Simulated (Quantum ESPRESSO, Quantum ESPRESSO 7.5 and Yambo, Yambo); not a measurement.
# A GW chain in Yambo: BeTe (F-43m)

Wanted: ground state, empty states, screening and self-energy for BeTe (F-43m).

Main program and level: Quantum ESPRESSO 7.5 and Yambo 5.3.0; PBE and many-body steps on it, plane waves.

**Experimental background.**

- Gap 2.8 eV: absolute (indirect, Gamma to X) gap, second literature value; film (quoted from earlier experiment) (quoted in “The band structure of BeTe - a combined experimental and theoretical study”, 1997, arxiv:cond-mat/9712266).

- Gap 2.7 eV: absolute (indirect, Gamma to X) gap; bulk crystal (quoted from earlier experiment) (quoted in “The band structure of BeTe - a combined experimental and theoretical study”, 1997, arxiv:cond-mat/9712266).

### 1. Starting point

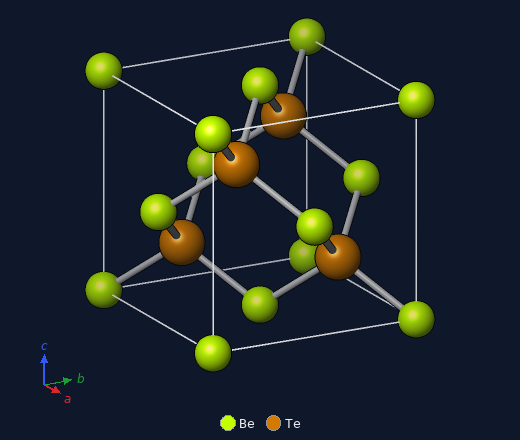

The starting structure, seen from a free direction (beryllium green, tellurium orange). This picture shows the conventional cell, with its axes. Bonds to atoms that aren't drawn are left out. Some periodic images of atoms are drawn too.

Structure file:

```cif
data_structure
_symmetry_space_group_name_H-M 'F-43m'
_symmetry_Int_Tables_number 216
_cell_length_a 5.6629
_cell_length_b 5.6629
_cell_length_c 5.6629
_cell_angle_alpha 90.000
_cell_angle_beta 90.000
_cell_angle_gamma 90.000
_cell_volume 181.60
loop_
_atom_site_label
_atom_site_type_symbol
_atom_site_symmetry_multiplicity
_atom_site_Wyckoff_symbol
_atom_site_fract_x
_atom_site_fract_y
_atom_site_fract_z
_atom_site_occupancy
Be1 Be 4 a 0.00000 0.00000 0.00000 1
Te1 Te 4 c 0.25000 0.25000 0.25000 1
```

The cell and positions are those that the Materials Project relaxed with its own functionals (PBE, PBE+U or r2SCAN), kept fixed. Spin-orbit coupling is left out unless a step names it.

### 2. Ground state

This step: Quantum ESPRESSO 7.5; DFT, PBE, plane waves, norm-conserving pseudopotentials.

The ground-state density comes first.

Contents of pw.in:

```
&control
  calculation = 'scf'
  prefix = 'x'
  outdir = 'o'
  pseudo_dir = 'pseudo'
/
&system
  ibrav = 0
  nat = 2
  ntyp = 2
  ecutwfc = 88.0
  nbnd = 19
  force_symmorphic = .true.
/
&electrons
  conv_thr = 1e-10
  electron_maxstep = 80
  mixing_beta = 0.5
/
ATOMIC_SPECIES
  Be 9.012 Be.upf
  Te 127.6 Te.upf
CELL_PARAMETERS angstrom
  -0.0000000000 2.8314587876 2.8314587876
  2.8314587876 0.0000000000 2.8314587876
  2.8314587876 2.8314587876 0.0000000000
ATOMIC_POSITIONS crystal
  Be 0.0000000000 0.0000000000 0.0000000000
  Te 0.7500000000 0.7500000000 0.7500000000
K_POINTS automatic
  6 6 6 0 0 0
```

Started as:

```
OMP_NUM_THREADS=1 mpirun -n 4 pw.x -nk 4 -in pw.in > pw.out
```

The program printed:

```text
Program PWSCF v.7.5 starts

     This program is part of the open-source Quantum ESPRESSO suite
     for quantum simulation of materials; please cite
         "P. Giannozzi et al., J. Phys.:Condens. Matter 21 395502 (2009);
         "P. Giannozzi et al., J. Phys.:Condens. Matter 29 465901 (2017);
         "P. Giannozzi et al., J. Chem. Phys. 152 154105 (2020);
     in publications or presentations arising from this work. More details at
     Message from routine setup:
     using ibrav=0 with symmetry is DISCOURAGED, use correct ibrav instead

     G-vector sticks info

     bravais-lattice index     =            0
     lattice parameter (alat)  =       7.5670  a.u.
     unit-cell volume          =     306.3778 (a.u.)^3
     number of atoms/cell      =            2
     number of atomic types    =            2
     number of electrons       =        28.00
     number of Kohn-Sham states=           19
     kinetic-energy cutoff     =      88.0000  Ry
     charge density cutoff     =     352.0000  Ry
     scf convergence threshold =      1.0E-10
     mixing beta               =       0.5000
     number of iterations used =            8  plain     mixing
     Exchange-correlation= PBE
                           (   1   4   3   4   0   0   0)

     celldm(1)=   7.567007  celldm(2)=   0.000000  celldm(3)=   0.000000
     celldm(4)=   0.000000  celldm(5)=   0.000000  celldm(6)=   0.000000

     crystal axes: (cart. coord. in units of alat)
               a(1) = (  -0.000000   0.707107   0.707107 )
               a(2) = (   0.707107   0.000000   0.707107 )
               a(3) = (   0.707107   0.707107   0.000000 )

     reciprocal axes: (cart. coord. in units 2 pi/alat)
               b(1) = ( -0.707107  0.707107  0.707107 )
               b(2) = (  0.707107 -0.707107  0.707107 )
               b(3) = (  0.707107  0.707107 -0.707107 )
     Pseudo is Norm-conserving, Zval =  4.0
     Generated using ONCVPSP code by D. R. Hamann
     Using radial grid of 1358 points,  4 beta functions with:
     Pseudo is Norm-conserving + core correction, Zval = 24.0
     Generated using ONCVPSP code by D. R. Hamann
     Using radial grid of 1294 points,  8 beta functions with:
     Be                4.00     9.01200     Be( 1.00)
     Te               24.00   127.60000     Te( 1.00)

     24 Sym. Ops. (no inversion) found

   Cartesian axes

     site n.     atom                  positions (alat units)
         1        Be     tau(   1) = (   0.0000000   0.0000000   0.0000000  )
         2        Te     tau(   2) = (   1.0606602   1.0606602   1.0606602  )

     number of k points=    16
                       cart. coord. in units 2pi/alat
        k(    1) = (   0.0000000   0.0000000   0.0000000), wk =   0.0092593
        k(    2) = (   0.1178511   0.1178511  -0.1178511), wk =   0.0740741
        k(    3) = (   0.2357023   0.2357023  -0.2357023), wk =   0.0740741
        k(    4) = (  -0.3535534  -0.3535534   0.3535534), wk =   0.0370370
        k(    5) = (   0.2357023   0.0000000  -0.0000000), wk =   0.0555556
        k(    6) = (   0.3535534   0.1178511  -0.1178511), wk =   0.2222222
        k(    7) = (  -0.2357023  -0.4714045   0.4714045), wk =   0.2222222
        k(    8) = (  -0.1178511  -0.3535534   0.3535534), wk =   0.2222222
        k(    9) = (   0.0000000  -0.2357023   0.2357023), wk =   0.1111111
        k(   10) = (   0.4714045   0.0000000  -0.0000000), wk =   0.0555556
     [... 4 further rows ...]
        k(   15) = (  -0.1178511  -0.3535534   0.5892557), wk =   0.2222222
        k(   16) = (  -0.7071068   0.2357023   0.0000000), wk =   0.1111111

     Dense  grid:    34327 G-vectors     FFT dimensions: (  45,  45,  45)

     Initial potential from superposition of free atoms

     starting charge      27.9996, renormalised to      28.0000
     Starting wfcs are   15 randomized atomic wfcs +    4 random wfcs

     per-process dynamical memory:    27.1 Mb

     Self-consistent Calculation

     iteration #  1     ecut=    88.00 Ry     beta= 0.50

     Threshold (ethr) on eigenvalues was too large:
     Diagonalizing with lowered threshold

     total energy              =    -588.95475943 Ry
     estimated scf accuracy    <       0.03227431 Ry

     iteration #  2     ecut=    88.00 Ry     beta= 0.50

     total energy              =    -588.95643516 Ry
     estimated scf accuracy    <       0.00414585 Ry

     iteration #  3     ecut=    88.00 Ry     beta= 0.50

     total energy              =    -588.95666792 Ry
     estimated scf accuracy    <       0.00028314 Ry

     iteration #  4     ecut=    88.00 Ry     beta= 0.50

     total energy              =    -588.95669241 Ry
     estimated scf accuracy    <       0.00001333 Ry

     iteration #  5     ecut=    88.00 Ry     beta= 0.50

     total energy              =    -588.95669469 Ry
     estimated scf accuracy    <       0.00000053 Ry

     iteration #  6     ecut=    88.00 Ry     beta= 0.50

     total energy              =    -588.95669488 Ry
     estimated scf accuracy    <       0.00000001 Ry

     iteration #  7     ecut=    88.00 Ry     beta= 0.50

     total energy              =    -588.95669489 Ry
     estimated scf accuracy    <          4.4E-09 Ry

     iteration #  8     ecut=    88.00 Ry     beta= 0.50

     total energy              =    -588.95669489 Ry
     estimated scf accuracy    <          3.4E-10 Ry

     iteration #  9     ecut=    88.00 Ry     beta= 0.50

     End of self-consistent calculation

          k = 0.0000 0.0000 0.0000 (  4279 PWs)   bands (ev):

  -150.4589-100.4840-100.4840-100.4840 -91.9314 -27.7629 -27.7629 -27.7629
   -27.7508 -27.7508  -3.7514   8.4384   8.4384   8.4384  12.0832  12.0832
    12.0832  12.1482  16.7384

          k = 0.1179 0.1179-0.1179 (  4285 PWs)   bands (ev):

  -150.4589-100.4840-100.4840-100.4840 -91.9314 -27.7621 -27.7621 -27.7621
   -27.7510 -27.7510  -3.4996   6.4828   8.0719   8.0719  11.8896  12.6145
    12.6145  14.1380  17.3592

          k = 0.2357 0.2357-0.2357 (  4272 PWs)   bands (ev):

  -150.4589-100.4840-100.4840-100.4840 -91.9313 -27.7612 -27.7606 -27.7606
   -27.7506 -27.7506  -2.8730   4.0717   7.5445   7.5445  11.6015  13.0798
    13.0798  16.1943  17.7324

          k =-0.3536-0.3536 0.3536 (  4314 PWs)   bands (ev):

     [... further k-points ...]

     highest occupied, lowest unoccupied level (ev):     8.4384   10.4653

!    total energy              =    -588.95669489 Ry
     estimated scf accuracy    <          3.5E-11 Ry

     The total energy is the sum of the following terms:
     one-electron contribution =    -453.99447766 Ry
     hartree contribution      =     210.24226870 Ry
     xc contribution           =     -77.18162023 Ry
     ewald contribution        =    -268.02286570 Ry

     convergence has been achieved in   9 iterations

     XML data file, charge density, pseudopotentials, collected wavefunctions

=------------------------------------------------------------------------------=
   JOB DONE.
=------------------------------------------------------------------------------=
```

The job ended after 5.6 s (4 MPI ranks of Arm Neoverse V2, shared host; peak memory 0.28 GiB).

Numbers from this step:

```yaml
total_energy: -8013.1641 eV
gap: 2.027 eV
k_of_the_valence_top: 0, 0, 0
k_of_the_conduction_bottom: 0, -0.5, -0.5
least_direct_gap: 3.645 eV
```

The gap is indirect, with the least direct gap 1.62 eV higher.

### 3. Bands along the symmetry lines

The cheap functional maps the bands first; the places of the edges decide which points the dearer methods must see.

Contents of pw.in:

```
&control
  calculation = 'bands'
  prefix = 'x'
  outdir = 'o'
  pseudo_dir = 'pseudo'
/
&system
  ibrav = 0
  nat = 2
  ntyp = 2
  ecutwfc = 88.0
  nbnd = 20
  force_symmorphic = .true.
/
&electrons
  conv_thr = 1e-9
  electron_maxstep = 80
  diago_full_acc = .true.
  diago_thr_init = 5e-6
/
ATOMIC_SPECIES
  Be 9.012 Be.upf
  Te 127.6 Te.upf
CELL_PARAMETERS angstrom
  -0.0000000000 2.8314587876 2.8314587876
  2.8314587876 0.0000000000 2.8314587876
  2.8314587876 2.8314587876 0.0000000000
ATOMIC_POSITIONS crystal
  Be 0.0000000000 0.0000000000 0.0000000000
  Te 0.7500000000 0.7500000000 0.7500000000
K_POINTS crystal
  50
  0.00000000 0.00000000 0.00000000 1
  -0.06250000 -0.06250000 0.00000000 1
  -0.12500000 -0.12500000 0.00000000 1
  -0.18750000 -0.18750000 0.00000000 1
  -0.25000000 -0.25000000 0.00000000 1
  -0.31250000 -0.31250000 0.00000000 1
  -0.37500000 -0.37500000 0.00000000 1
  -0.43750000 -0.43750000 0.00000000 1
  -0.50000000 -0.50000000 0.00000000 1
  -0.48437500 -0.48437500 0.03125000 1
  -0.46875000 -0.46875000 0.06250000 1
  -0.45312500 -0.45312500 0.09375000 1
  -0.43750000 -0.43750000 0.12500000 1
  -0.42187500 -0.42187500 0.15625000 1
  -0.40625000 -0.40625000 0.18750000 1
  -0.39062500 -0.39062500 0.21875000 1
  -0.37500000 -0.37500000 0.25000000 1
  -0.37500000 0.00000000 0.37500000 1
  -0.32812500 0.00000000 0.32812500 1
  -0.28125000 0.00000000 0.28125000 1
  -0.23437500 0.00000000 0.23437500 1
  -0.18750000 0.00000000 0.18750000 1
  -0.14062500 0.00000000 0.14062500 1
  -0.09375000 0.00000000 0.09375000 1
  -0.04687500 0.00000000 0.04687500 1
  0.00000000 0.00000000 0.00000000 1
  0.00000000 0.00000000 0.06250000 1
  0.00000000 0.00000000 0.12500000 1
  0.00000000 0.00000000 0.18750000 1
  0.00000000 0.00000000 0.25000000 1
  0.00000000 0.00000000 0.31250000 1
  0.00000000 0.00000000 0.37500000 1
  0.00000000 0.00000000 0.43750000 1
  -0.00000000 -0.00000000 0.50000000 1
  -0.06250000 -0.03125000 0.46875000 1
  -0.12500000 -0.06250000 0.43750000 1
  -0.18750000 -0.09375000 0.40625000 1
  -0.25000000 -0.12500000 0.37500000 1
  -0.31250000 -0.15625000 0.34375000 1
  -0.37500000 -0.18750000 0.31250000 1
  -0.43750000 -0.21875000 0.28125000 1
  -0.50000000 -0.25000000 0.25000000 1
  -0.50000000 -0.28125000 0.21875000 1
  -0.50000000 -0.31250000 0.18750000 1
  -0.50000000 -0.34375000 0.15625000 1
  -0.50000000 -0.37500000 0.12500000 1
  -0.50000000 -0.40625000 0.09375000 1
  -0.50000000 -0.43750000 0.06250000 1
  -0.50000000 -0.46875000 0.03125000 1
  -0.50000000 -0.50000000 0.00000000 1
```

The program printed:

```text
[banner, memory and clock lines left out]
Program PWSCF v.7.5 starts

     Atomic positions and unit cell read from directory:
     o/x.save/

     Message from routine setup:
     using ibrav=0 with symmetry is DISCOURAGED, use correct ibrav instead

     G-vector sticks info

     bravais-lattice index     =            0
     lattice parameter (alat)  =       7.5670  a.u.
     unit-cell volume          =     306.3778 (a.u.)^3
     number of atoms/cell      =            2
     number of atomic types    =            2
     number of electrons       =        28.00
     number of Kohn-Sham states=           20
     kinetic-energy cutoff     =      88.0000  Ry
     charge density cutoff     =     352.0000  Ry
     Exchange-correlation= PBE
                           (   1   4   3   4   0   0   0)

     celldm(1)=   7.567007  celldm(2)=   0.000000  celldm(3)=   0.000000
     celldm(4)=   0.000000  celldm(5)=   0.000000  celldm(6)=   0.000000

     crystal axes: (cart. coord. in units of alat)
               a(1) = (  -0.000000   0.707107   0.707107 )
               a(2) = (   0.707107   0.000000   0.707107 )
               a(3) = (   0.707107   0.707107   0.000000 )

     reciprocal axes: (cart. coord. in units 2 pi/alat)
               b(1) = ( -0.707107  0.707107  0.707107 )
               b(2) = (  0.707107 -0.707107  0.707107 )
               b(3) = (  0.707107  0.707107 -0.707107 )
     Pseudo is Norm-conserving, Zval =  4.0
     Generated using ONCVPSP code by D. R. Hamann
     Using radial grid of 1358 points,  4 beta functions with:
     Pseudo is Norm-conserving + core correction, Zval = 24.0
     Generated using ONCVPSP code by D. R. Hamann
     Using radial grid of 1294 points,  8 beta functions with:
     Be                4.00     9.01200     Be( 1.00)
     Te               24.00   127.60000     Te( 1.00)

     24 Sym. Ops. (no inversion) found

   Cartesian axes

     site n.     atom                  positions (alat units)
         1        Be     tau(   1) = (   0.0000000   0.0000000   0.0000000  )
         2        Te     tau(   2) = (   1.0606602   1.0606602   1.0606602  )

     number of k points=    50
                       cart. coord. in units 2pi/alat
        k(    1) = (   0.0000000   0.0000000   0.0000000), wk =   0.0400000
        k(    2) = (   0.0000000   0.0000000  -0.0883883), wk =   0.0400000
        k(    3) = (   0.0000000   0.0000000  -0.1767767), wk =   0.0400000
[...]
[... 38 further rows ...]
        k(   49) = (   0.0441942  -0.0000000  -0.7071068), wk =   0.0400000
        k(   50) = (   0.0000000   0.0000000  -0.7071068), wk =   0.0400000

     Dense  grid:    34327 G-vectors     FFT dimensions: (  45,  45,  45)

     The potential is recalculated from file :
     o/x.save/charge-density

     Starting wfcs are   15 randomized atomic wfcs +    5 random wfcs

     Band Structure Calculation

     End of band structure calculation

          k = 0.0000 0.0000 0.0000 (  4279 PWs)   bands (ev):

  -150.4588-100.4840-100.4840-100.4840 -91.9314 -27.7629 -27.7629 -27.7629
   -27.7508 -27.7508  -3.7514   8.4384   8.4384   8.4384  12.0832  12.0832
    12.0832  12.1482  16.7384  18.8475

          k = 0.0000 0.0000-0.0884 (  4288 PWs)   bands (ev):

  -150.4588-100.4840-100.4840-100.4840 -91.9314 -27.7629 -27.7626 -27.7626
   -27.7512 -27.7507  -3.7028   8.1040   8.2469   8.2469  11.9582  12.3498
    12.3498  12.5090  16.8821  17.8902

          k = 0.0000 0.0000-0.1768 (  4280 PWs)   bands (ev):

  -150.4588-100.4840-100.4840-100.4840 -91.9314 -27.7628 -27.7618 -27.7618
   -27.7513 -27.7504  -3.5595   7.3486   7.8013   7.8013  11.7058  13.0178
    13.0178  13.1562  16.6059  17.5977

          k =-0.0000 0.0000-0.2652 (  4264 PWs)   bands (ev):

[...]
k = 0.0000 0.0000-0.3536 (  4256 PWs)   bands (ev):

[...]
k = 0.0000-0.0000-0.4419 (  4260 PWs)   bands (ev):

[...]
k =-0.0000 0.0000-0.5303 (  4276 PWs)   bands (ev):

[...]
k = 0.0000-0.0000-0.6187 (  4272 PWs)   bands (ev):

[...]
k = 0.5303-0.0000-0.5303 (  4272 PWs)   bands (ev):

[...]
k = 0.0000 0.0000 0.0000 (  4279 PWs)   bands (ev):

[...]
k = 0.1326 0.0000-0.7071 (  4260 PWs)   bands (ev):

[...]
k = 0.0884-0.0000-0.7071 (  4258 PWs)   bands (ev):

[...]
k = 0.0442-0.0000-0.7071 (  4258 PWs)   bands (ev):

  -150.4588-100.4840-100.4840-100.4840 -91.9314 -27.7637 -27.7567 -27.7566
   -27.7527 -27.7484  -1.9773   3.4354   5.8247   5.8357  10.5359  11.2155
    17.9953  18.0036  19.8361  21.0507

          k = 0.0000 0.0000-0.7071 (  4264 PWs)   bands (ev):

  -150.4588-100.4840-100.4840-100.4840 -91.9314 -27.7640 -27.7567 -27.7567
   -27.7528 -27.7484  -1.9784   3.4227   5.8607   5.8607  10.4653  11.1494
    18.0844  18.0844  19.9022  21.2690

     XML data file, pseudopotentials, collected wavefunctions
```

Wall time 4.7 s (4 MPI ranks); peak memory 0.24 GiB.

This step gave:

```yaml
gap: 2.027 eV
k_of_the_valence_top: 0, 0, 0
k_of_the_conduction_bottom: -0.5, -0.5, 0
least_direct_gap: 3.645 eV
```

The gap is 2.027 eV, as in the run before at this level.

The electronic bands at the labelled points (eV, zero at the top of the highest filled band):

```
    point  band 11  band 12  band 13  band 14  band 15  band 16  band 17  band 18
        Γ   -12.19     0.00     0.00     0.00     3.64     3.64     3.64     3.71
        X   -10.42    -5.02    -2.58    -2.58     2.03     2.71     9.65     9.65
        U   -10.44    -4.67    -3.78    -2.17     2.75     5.28     7.86     8.13
jump to K   -10.44    -4.67    -3.78    -2.17     2.75     5.28     7.86     8.13
        Γ   -12.19     0.00     0.00     0.00     3.64     3.64     3.64     3.71
        L   -10.89    -5.43    -1.10    -1.10     3.05     4.62     4.62     7.84
        W   -10.39    -4.50    -3.60    -3.12     5.30     5.54     5.60     6.15
        X   -10.42    -5.02    -2.58    -2.58     2.03     2.71     9.65     9.65
```

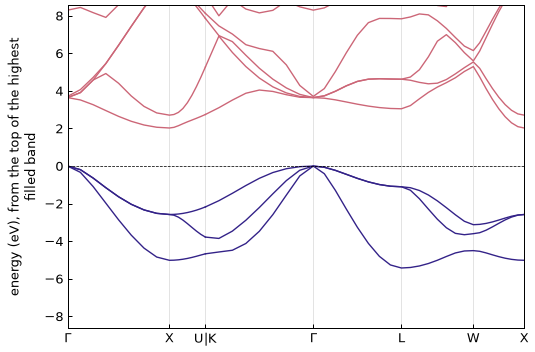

Electronic bands along the path; lines of filled and empty bands in two colours.

(Part 1 of 3 ends here.)

[Paths, hosts, dates, memory and timing lines, banners, echoed tables and standing remarks are left out of the program output.]

[Logs are printed without paths, hosts, clocks, repeated set-up lines and the standing remarks that a program may print on its own settings, such as how far it seeks lower states.]

[Runs of the session that timed out or met a known fault of the program may be left out.]

[Hosts, paths, dates, database ids (printed as entryN), source tags and the programs' standing remarks are cut or masked in the printed files.]
